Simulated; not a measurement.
# Rh on the Ca site in CaZnF₄: how the atoms around it move

Rh on the Ca site in CaZnF₄, a crystal with space group I4₁/a: charge state −1, in a supercell of 48 atoms. The atoms were relaxed with PBEsol.

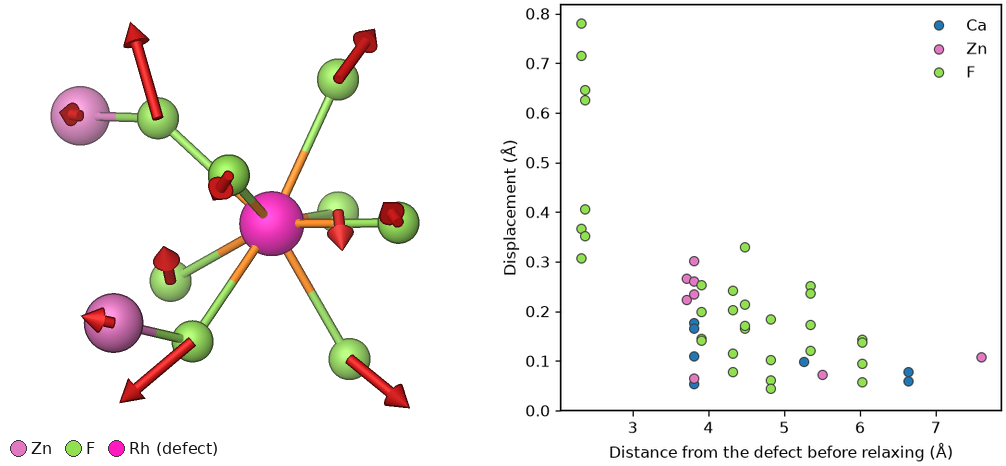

Left: the surroundings of the defect before relaxing, with arrows 2 times as long as the displacements. Right: how far each other atom moves.

The nearest neighbours of the Rh atom are eight F. Some of them move toward it and others away: F from 2.32–2.36 Å to 2.06–3.07 Å. The largest displacement of another atom is 0.78 Å; beyond 3.7 Å, half the shortest distance between a defect and its periodic image, no atom moves by more than 0.33 Å.

The run (relaxation of atoms, PBEsol, Ca7Zn8RhF32, 48 atoms, charge -1, k-mesh 1×1×1, cutoff 420 eV) took 73 s on 4 threads of Arm Neoverse V2, shared host.
